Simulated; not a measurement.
# The band structure of Cs₃Sn₂I₇

A slab with the composition Cs₃Sn₂I₇, 12.7 Å thick; a = 6.206 Å in the plane. The plot shows bands calculated with the PBE functional and spin–orbit coupling (a plane-wave cutoff of 300 eV and 6 × 6 × 1 k-points). Zero is the top of the valence band.

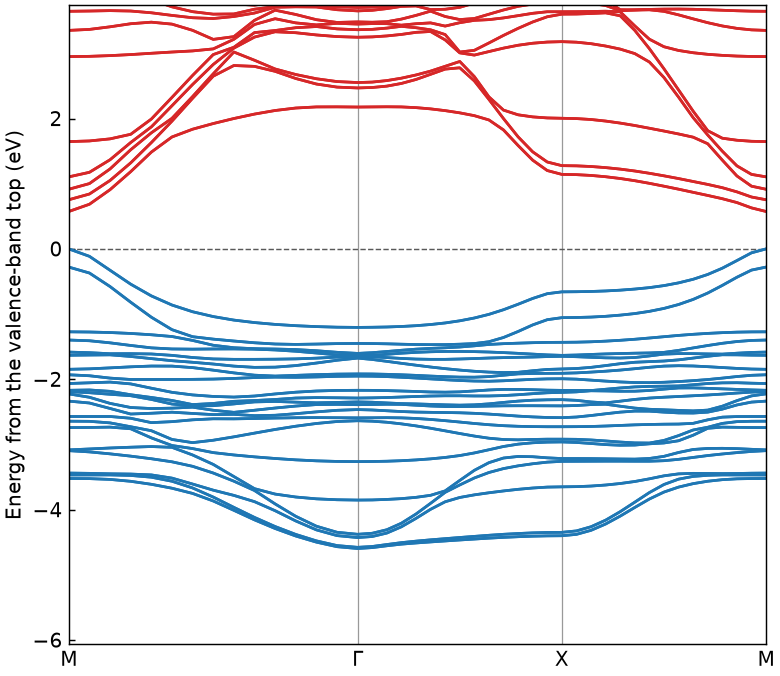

**Where on the path is the highest filled state?** At M.

**Where is the bottom of the conduction band?** At M.

**Is the gap on this path direct, and how large is it?** Direct, 0.57 eV.

Gaps from PBE tend to fall short of measured ones, often by a third or more.

Cost of the run (SCF, fields at the nuclei and bands, PBE, spin-orbit, Cs3Sn2I7, 12 atoms, k-mesh 6×6×1, cutoff 300 eV): 9.2 min of wall time on 4 threads of Intel Xeon 6975P-C (Granite Rapids), shared host.
